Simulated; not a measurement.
# AlAs (F-43m): zone-centre modes under pressure

Aim: how do the optical modes of AlAs (F-43m) move with volume?

Program: an electronic-structure code. Level of theory: DFT LDA, scalar-relativistic, plane waves, PAW; PAW set soft_1. Results are calculated unless marked as measured.

**1. Set-up**

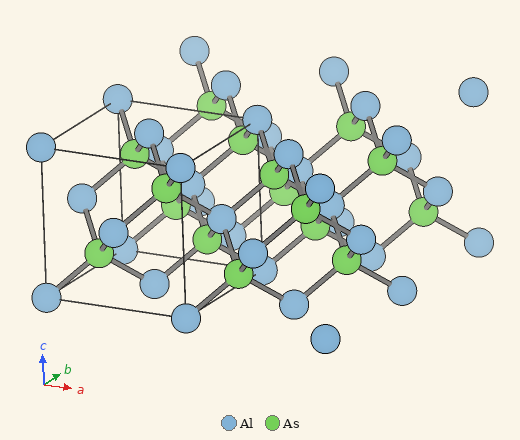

The cell as given, slightly off an axis (aluminium light blue, arsenic green). 2×2×1 cells are drawn. This picture shows the conventional cell, with its axes. Bonds to atoms that aren't drawn are left out. Some periodic images of atoms are drawn too.

**2. Relaxation**

The cell and atoms are relaxed, since residual forces and stress would shift the frequencies.

input.yaml

```yaml
crystal:
  lattice:
    - [0.0, 2.8304, 2.8304]
    - [2.8304, 0.0, 2.8304]
    - [2.8304, 2.8304, 0.0]
  atoms:
    - { symbol: Al, position: [0.0, 0.0, 0.0] }
    - { symbol: As, position: [0.75, 0.75, 0.75] }
kpoints:
  mp_grid: { grid: [8, 8, 8] }
hamiltonian:
  xc: lda
  pseudopotentials: { kind: paw, paw: { folder: soft_1 }, xc_functional: pbe }
scf:
  occupations: { method: gaussian, width: 0.02 }
output:
  forces: true
  stress: true
  eigenvalues: true
relax:
  adjacent_minimum: "off"
  f_tol: 0.005
  max_steps: 80
  cell: { stress_tol: 0.05 }
```

On the command line:

```sh
$ dft run input.yaml --threads 4 --pin off --max-ram 10240MiB --backend cpu --events-out ev --progress --plain --runs-dir out
```

Numbers of over 12 decimals in the logs are rounded to 6 here.

The log of the run:

```text
Engine: dft, x86_64-unknown-linux-gnu
Pseudopotentials: kind: paw
Pseudopotential: Al, paw, valence charge 3, recommended cutoff 420 eV (normal), soft_1/Al.paw
Pseudopotential: As, paw, valence charge 15, recommended cutoff 420 eV (normal), soft_1/As.paw
Functional definition: SPW92
  exchange = slater_x
  correlation = pw_c
Crystal: 2 atoms, lattice volume = 45.350 Å³
Basis set: ecut = 420 eV, 893 PW (Γ)
Bands: 13, of which v1, the nominal top of the filled ones, is band 9 counted from 1 (8 counted from 0)
Symmetry: 24 space group operations
Space group: F-43m (ITA 216), of the structure as read, at distance tolerance 3.6e-5 Å
k-points: 29 of 512 (time reversal used)
Non-local potential: Al, projectors of the file, l = 0: 2, l = 1: 2, l = 2: 1
Non-local potential: As, projectors of the file, l = 0: 2, l = 1: 2, l = 2: 3, l = 3: 1
PAW form: soft (Blöchl's): semilocal exchange-correlation on the pseudo side does not see the compensation charge
PAW frozen core: Al, regenerated for the run's functional, and the local potential with it (the file was generated under x = pbe(κ = 0.804, μ = 0.219515), c = pbe(β = 0.066725))
PAW frozen core: As, regenerated for the run's functional, and the local potential with it (the file was generated under x = pbe(κ = 0.804, μ = 0.219515), c = pbe(β = 0.066725))
PAW one-centre angular grid: Al, 110 points (default); XC on 64 Gauss nodes
PAW one-centre angular grid: As, 590 points (default); XC on 64 Gauss nodes
Initial density: superposition of atomic densities (chi_scale 0.1, normalization cell, long waves kept (reshape's long-wave potential 0.00 eV rms))
Initial wavefunctions: pseudopotential atomic-orbital guess
Functional: x = slater, c = lda
SCF iter   1: F=—  HF=-5287.747978 eV  |F-HF|=—  |Δ(HF+E_count)|=         —  Δρ=3.72e-2  dr2=7.57e-1  ethr=3.10e-3  ⟨swp⟩=5.8  Hψ=2323  notcnv=0
preconditioner: auto → none  [insulator: Δε(μ)=1.907 eV  Ē_g=10.126 eV  σ=0.020 eV  W_gap=1.00  n_scr=14 (ndim 8)  ℏωp=15.6 eV  f_vac=0.000  D(μ)=0.00/eV (n_scr^D=0)  ε∞_Penn≈3.4]
SCF iter   2: F=—  HF=-5287.519507 eV  |F-HF|=—  |Δ(HF+E_count)|=   2.28e-1  Δρ=1.57e-2  dr2=8.33e-2  ethr=3.10e-3  ⟨swp⟩=2.1  Hψ=759  notcnv=0
SCF iter   3: F=—  HF=-5287.494717 eV  |F-HF|=—  |Δ(HF+E_count)|=   2.48e-2  Δρ=4.28e-3  dr2=8.68e-3  ethr=4.63e-4  ⟨swp⟩=2.7  Hψ=737  notcnv=0
SCF iter   4: F=—  HF=-5287.491156 eV  |F-HF|=—  |Δ(HF+E_count)|=   3.56e-3  Δρ=8.94e-4  dr2=2.05e-4  ethr=4.82e-5  ⟨swp⟩=2.1  Hψ=749  notcnv=0
SCF iter   5: F=—  HF=-5287.491112 eV  |F-HF|=—  |Δ(HF+E_count)|=   4.38e-5  Δρ=1.74e-4  dr2=5.22e-6  ethr=1.14e-6  ⟨swp⟩=2.5  Hψ=525  notcnv=0
SCF iter   6: F=—  HF=-5287.491113 eV  |F-HF|=—  |Δ(HF+E_count)|=   1.20e-6  Δρ=2.08e-5  dr2=7.00e-8  ethr=5.56e-10  ⟨swp⟩=3.4  Hψ=1515  notcnv=0
SCF iter   7: F=-5287.491113 eV  HF=-5287.491113 eV  |F-HF|=5.05e-10  |Δ(HF+E_count)|=   2.15e-8  Δρ=9.30e-7  dr2=2.90e-10  ethr=3.89e-10  ⟨swp⟩=5.0  Hψ=1726  notcnv=0
SCF 1 converged in 7 iterations: F = -5287.491113 eV  dr2 = 2.90e-10
  greatest PAW one-centre occupation: 0.999 electrons in one spin orbital (limit 2), on the As atom at site 1 (counted from 0), in its partial waves of l = 2
relax step   1: F+E_penalty+E_count = -5287.49111308 eV  Δ(F+E_penalty+E_count) = +0.000e0 eV  max|allowed force component| = 8.558e-17 eV/Å  Δτ_max = 0.0000 Å  P = -1.235 GPa  Ω = 45.350 Å³  (7 SCF iters, dr2 threshold 1.00e-7 eV, accepted)
Crystal: 2 atoms, lattice volume = 44.688 Å³
Initial density: handed on by an earlier stage of this run
Initial wavefunctions: those handed on with the density
iter 1 solved again at ethr=2.16e-6 eV; its pass at ethr=3.10e-3 eV (dr2=3.89e-4 eV) is discarded
SCF iter   1: F=—  HF=-5287.494263 eV  |F-HF|=—  |Δ(HF+E_count)|=         —  Δρ=7.22e-4  dr2=3.60e-4  ethr=2.16e-6  ⟨swp⟩=2.0  Hψ=2613  notcnv=0
preconditioner: auto → none  [insulator: Δε(μ)=1.339 eV  Ē_g=9.945 eV  σ=0.020 eV  W_gap=1.00  n_scr=14 (ndim 8)  ℏωp=15.7 eV  f_vac=0.001  D(μ)=0.00/eV (n_scr^D=0)  ε∞_Penn≈3.5]
SCF iter   2: F=—  HF=-5287.494134 eV  |F-HF|=—  |Δ(HF+E_count)|=   1.29e-4  Δρ=2.80e-4  dr2=3.77e-5  ethr=2.00e-6  ⟨swp⟩=2.2  Hψ=466  notcnv=0
SCF iter   3: F=—  HF=-5287.494120 eV  |F-HF|=—  |Δ(HF+E_count)|=   1.47e-5  Δρ=6.77e-5  dr2=3.29e-6  ethr=2.10e-7  ⟨swp⟩=2.4  Hψ=633  notcnv=0
SCF iter   4: F=-5287.494118 eV  HF=-5287.494118 eV  |F-HF|=3.56e-8  |Δ(HF+E_count)|=   1.78e-6  Δρ=2.07e-5  dr2=1.17e-7  ethr=1.11e-9  ⟨swp⟩=3.3  Hψ=1631  notcnv=0
SCF 2 converged in 4 iterations: F = -5287.494118 eV  dr2 = 1.17e-7
relax step   2: F+E_penalty+E_count = -5287.49411789 eV  Δ(F+E_penalty+E_count) = -3.005e-3 eV  max|allowed force component| = 2.631e-17 eV/Å  Δτ_max = 0.0000 Å  P = -0.166 GPa  Ω = 44.688 Å³  energy of the carried Pulay correction = +8.259e-5 eV  (4 SCF iters, dr2 threshold 2.00e-7 eV, accepted)
Crystal: 2 atoms, lattice volume = 44.587 Å³
iter 1 solved again at ethr=5.23e-8 eV; its pass at ethr=3.10e-3 eV (dr2=9.42e-6 eV) is discarded
SCF iter   1: F=—  HF=-5287.494185 eV  |F-HF|=—  |Δ(HF+E_count)|=         —  Δρ=1.16e-4  dr2=8.81e-6  ethr=5.23e-8  ⟨swp⟩=2.1  Hψ=2532  notcnv=0
preconditioner: auto → none  [insulator: Δε(μ)=1.325 eV  Ē_g=9.953 eV  σ=0.020 eV  W_gap=1.00  n_scr=14 (ndim 8)  ℏωp=15.7 eV  f_vac=0.001  D(μ)=0.00/eV (n_scr^D=0)  ε∞_Penn≈3.5]
SCF iter   2: F=—  HF=-5287.494182 eV  |F-HF|=—  |Δ(HF+E_count)|=   3.00e-6  Δρ=4.91e-5  dr2=1.06e-6  ethr=4.90e-8  ⟨swp⟩=2.5  Hψ=478  notcnv=0
SCF iter   3: F=—  HF=-5287.494182 eV  |F-HF|=—  |Δ(HF+E_count)|=   3.78e-7  Δρ=1.20e-5  dr2=1.03e-7  ethr=5.90e-9  ⟨swp⟩=2.3  Hψ=625  notcnv=0
SCF iter   4: F=-5287.494182 eV  HF=-5287.494182 eV  |F-HF|=5.56e-10  |Δ(HF+E_count)|=   5.57e-8  Δρ=3.53e-6  dr2=3.12e-9  ethr=3.82e-10  ⟨swp⟩=4.0  Hψ=1192  notcnv=0
SCF 3 converged in 4 iterations: F = -5287.494182 eV  dr2 = 3.12e-9
relax step   3: F+E_penalty+E_count = -5287.49418157 eV  Δ(F+E_penalty+E_count) = -6.368e-5 eV  max|allowed force component| = 3.321e-17 eV/Å  Δτ_max = 0.0000 Å  P = +0.005 GPa  Ω = 44.587 Å³  energy of the carried Pulay correction = +9.530e-5 eV  (4 SCF iters, dr2 threshold 6.88e-8 eV, accepted)
Initial wavefunctions: pseudopotential atomic-orbital guess (no wavefunctions were taken with the density)
iter 1 solved again at ethr=1.41e-7 eV; its pass at ethr=3.10e-3 eV (dr2=2.54e-5 eV) is discarded
SCF iter   1: F=—  HF=-5287.494093 eV  |F-HF|=—  |Δ(HF+E_count)|=         —  Δρ=1.09e-5  dr2=1.49e-8  ethr=1.41e-7  ⟨swp⟩=2.9  Hψ=3340  notcnv=0
preconditioner: auto → none  [insulator: Δε(μ)=1.324 eV  Ē_g=9.952 eV  σ=0.020 eV  W_gap=1.00  n_scr=14 (ndim 8)  ℏωp=15.7 eV  f_vac=0.001  D(μ)=0.00/eV (n_scr^D=0)  ε∞_Penn≈3.5]
SCF iter   2: F=—  HF=-5287.494093 eV  |F-HF|=—  |Δ(HF+E_count)|=   2.39e-7  Δρ=5.80e-6  dr2=5.09e-9  ethr=8.30e-11  ⟨swp⟩=2.2  Hψ=633  notcnv=0
SCF iter   3: F=—  HF=-5287.494093 eV  |F-HF|=—  |Δ(HF+E_count)|=   1.42e-9  Δρ=1.49e-6  dr2=5.75e-10  ethr=2.83e-11  ⟨swp⟩=2.0  Hψ=492  notcnv=0
SCF iter   4: F=-5287.494093 eV  HF=-5287.494093 eV  |F-HF|=1.64e-11  |Δ(HF+E_count)|=  1.00e-10  Δρ=3.95e-7  dr2=1.44e-11  ethr=1.00e-12  ⟨swp⟩=4.2  Hψ=1775  notcnv=0
SCF 4 converged in 4 iterations: F = -5287.494093 eV  dr2 = 1.44e-11
relax step   4: F+E_penalty+E_count = -5287.49409272 eV  Δ(F+E_penalty+E_count) = +8.886e-5 eV  max|allowed force component| = 2.862e-17 eV/Å  Δτ_max = 0.0000 Å  P = +0.002 GPa  Ω = 44.587 Å³  stress off target by 1.91e-3 GPa  SCF on the basis re-selected at this cell (its energy is not comparable with the rows above)  (4 SCF iters)
basis re-selected at this cell: Δ(F+E_penalty+E_count) = +8.886e-5 eV, ΔP = -0.003 GPa vs the last step (what re-selecting the basis moved, of the pressure what is left beyond the Pulay correction that the steps carried, after the strain that the cell walked since its last selection, with what the two solves' SCF thresholds leave and, on support functions, any second-order correction that the steps lacked; it is no m [...]
SCF converged after 4 iterations
Free energy (F): -5287.494093 eV
Harris-Foulkes:  -5287.494093 eV  (|F-HF|=1.64e-11)
Internal energy: -5287.494093 eV  (E = F + TS)
E sigma→0 (E₀):  -5287.494093 eV
Fermi energy:    6.707099 eV
--- Per-component energies (eV) ---
  E_band       = -274.265823
  E_kinetic    = 121.813556
  E_local      = -2373.729183  (includes V_loc(G=0)·N_el)
  E_nonlocal   = -378.880893
  E_hartree    = 1291.380283
  E_xc         = -107.992280
  E_vxc        = -103.983246  (∫ρ·V_xc dr)
  E_paw        = -2377.620210  (= ΣΔE_a)
  E_vpaw       = -122.246685  (= ΣTr[D̂ρ^β])
  E_aug_tail   = -0.000017  (compensation charges beyond the density's cutoff)
  E_ewald      = -1464.596294
  E_core_change = 2.130946  (= ΣΔE_core)
  E_smearing   = -0.000000  (= −TS)
  E_closure    = -0.000000  (closes the sum)
  Σ components = -5287.494093   (vs F -5287.494093, Δ=0.00e0)
--- Forces (eV/Å), atoms counted from 1 ---
  atom   1  Al    -0.00000000     0.00000000     0.00000000
  atom   2  As     0.00000000     0.00000000     0.00000000
  max |Σ_I F_I| component: 5.84e-17 eV/Å
--- Stress (GPa, compression-positive) ---
        0.001912       0.000000       0.000000
        0.000000       0.001912       0.000000
        0.000000       0.000000       0.001912
  P = ⅓ Tr σ = 0.0019 GPa (0.019 kbar)
--- Band table (eV; the first three rows and the last of 29) ---
  k-point 0: bands = [... 5 lower, -5.9580, 6.0452, 6.0452, 6.0452, 8.0291, 10.3419, 10.3419, 10.3419]
  k-point 1: bands = [... 5 lower, -5.8029, 4.5865, 5.8826, 5.8826, 8.7979, 10.6260, 10.6260, 10.7304]
  k-point 2: bands = [... 5 lower, -5.3724, 2.6026, 5.5623, 5.5623, 8.6131, 10.9623, 10.9623, 12.4703]
  k-point 28: bands = [... 5 lower, -3.9273, 0.9120, 2.7924, 3.1611, 10.3065, 11.7059, 11.7313, 12.0531]
--- Relaxed structure (3 steps of the walk, 3 accepted, 1 SCFs on fresh bases) ---
  F+E_penalty+E_count = -5287.49409272 eV   max|allowed force component| = 2.862e-17 eV/Å   (the final SCF, on the basis selected at the relaxed cell)
  cell:  # Å, volume = 44.5866 Å³
    - [0, 2.814437, 2.814437]
    - [2.814437, 0, 2.814437]
    - [2.814437, 2.814437, 0]
  atoms:
    - { symbol: Al, position: [0, 0, 0] }
    - { symbol: As, position: [0.750000, 0.750000, 0.750000] }
```

Run time: 2.3 s. Hardware: 4 threads of AMD EPYC 7B13 (Zen 3), shared host; peak memory 0.4 GiB.

The steps of the relaxation:

```tsv
step	energy less that of the first step (eV)	largest force component (eV/Å)	pressure (GPa)	volume (Å³)
1	0.0000	0.0000	-1.23	45.35
2	-0.0030	0.0000	-0.17	44.69
3	-0.0031	0.0000	0.00	44.59
4*	-0.0030	0.0000	0.00	44.59
```

Relaxation steps marked * repeat the geometry before them on a plane-wave basis chosen anew for their cell, so energy and pressure can jump there.

The run keeps the 24 symmetry operations that it works with, so distortions that break them were not tested.

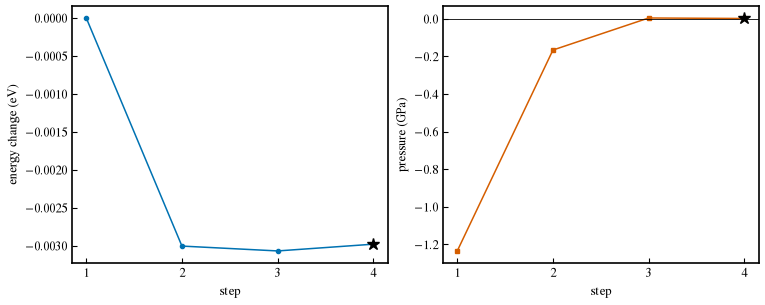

Energy and pressure along the relaxation. Stars mark steps on a basis chosen anew.

```tsv
conventional cell, symmetrised	before	after	change
a (Å)	5.661	5.629	-0.6 %
b (Å)	5.661	5.629	-0.6 %
c (Å)	5.661	5.629	-0.6 %
volume (Å³/atom)	22.67	22.29	-1.7 %
```

Final coordinates:

```cif
data_structure
_symmetry_space_group_name_H-M 'P 1'
_symmetry_Int_Tables_number 1
_cell_length_a 3.9802
_cell_length_b 3.9802
_cell_length_c 3.9802
_cell_angle_alpha 60.000
_cell_angle_beta 60.000
_cell_angle_gamma 60.000
_cell_volume 44.59
loop_
_atom_site_label
_atom_site_type_symbol
_atom_site_fract_x
_atom_site_fract_y
_atom_site_fract_z
_atom_site_occupancy
Al1 Al 0.00000 0.00000 0.00000 1
As2 As 0.75000 0.75000 0.75000 1
```

This step gave:

* pressure: 0.001912 GPa
* gap on the k-mesh: 1.324 eV
* volume per atom: 22.29 Å³

In this step the volume went from 22.67 to 22.29 Å³/atom.

**3. Tight relaxation**

A first tight relaxation and response on 8×8×8 k points, not shown, drew a warning on the mesh, so the tight relaxation is repeated on 12×12×12 points.

input.yaml, the sections that differ from step 2:

```yaml
crystal:
  lattice:
    - [0.0, 2.814436714, 2.814436714]
    - [2.814436714, 0.0, 2.814436714]
    - [2.814436714, 2.814436714, 0.0]
  atoms:
    - { symbol: Al, position: [0.0, 0.0, 0.0] }
    - { symbol: As, position: [0.75, 0.75, 0.75] }
kpoints:
  mp_grid: { grid: [12, 12, 12] }
scf:
  occupations: { method: fixed }
relax:
  adjacent_minimum: "off"
  f_tol: 0.001
  max_steps: 60
  cell: { stress_tol: 0.01 }
# hamiltonian, output: as in step 2
```

The log of the run:

```text
[...]
Crystal: 2 atoms, lattice volume = 44.587 Å³
Basis set: ecut = 420 eV, 893 PW (Γ)
Bands: 13, of which v1, the nominal top of the filled ones, is band 9 counted from 1 (8 counted from 0)
Symmetry: 24 space group operations
[...]
k-points: 72 of 1728 (time reversal used)
[...]
k-point 71: bands = [... 5 lower, -3.9289, 0.9115, 2.7916, 3.1605, 10.3060, 11.7052, 11.7311, 12.0528]
--- Relaxed structure (1 steps of the walk, 1 accepted, 1 SCFs on fresh bases) ---
[...]
cell:  # Å, volume = 44.5866 Å³
    - [0.0, 2.814436714, 2.814436714]
    - [2.814436714, 0.0, 2.814436714]
    - [2.814436714, 2.814436714, 0.0]
  atoms:
    - { symbol: Al, position: [0.0, 0.0, 0.0] }
    - { symbol: As, position: [0.750000, 0.750000, 0.750000] }
[key lines of the parts left out:]
SCF converged after 5 iterations
Free energy (F): -5287.495888 eV
Fermi energy:    6.043989 eV
P = ⅓ Tr σ = 0.0041 GPa (0.041 kbar)
```

Wall time 2.4 s (4 threads); peak memory 0.43 GiB; 8.1 s of CPU time.

Little changed from the start: no atom moved by 0.005 Å and no cell edge by 0.1 %.

Numbers from this step:

| Property | Result |
| --- | --- |
| pressure | 0.004054 GPa |
| gap on the k-mesh | 1.325 eV |

The forces vanish by symmetry and the pressure is 0.004 GPa, within the tolerances set. The cell now holds 22.29 Å³/atom.

(Part 1 of 3 ends here.)

[Logs are printed without paths, hosts, clocks, repeated set-up lines and the standing remarks that a program may print on its own settings, such as how far it seeks lower states.]

[Hosts, paths, dates, database ids (printed as entryN), source tags and the programs' standing remarks are cut or masked in the printed files.]
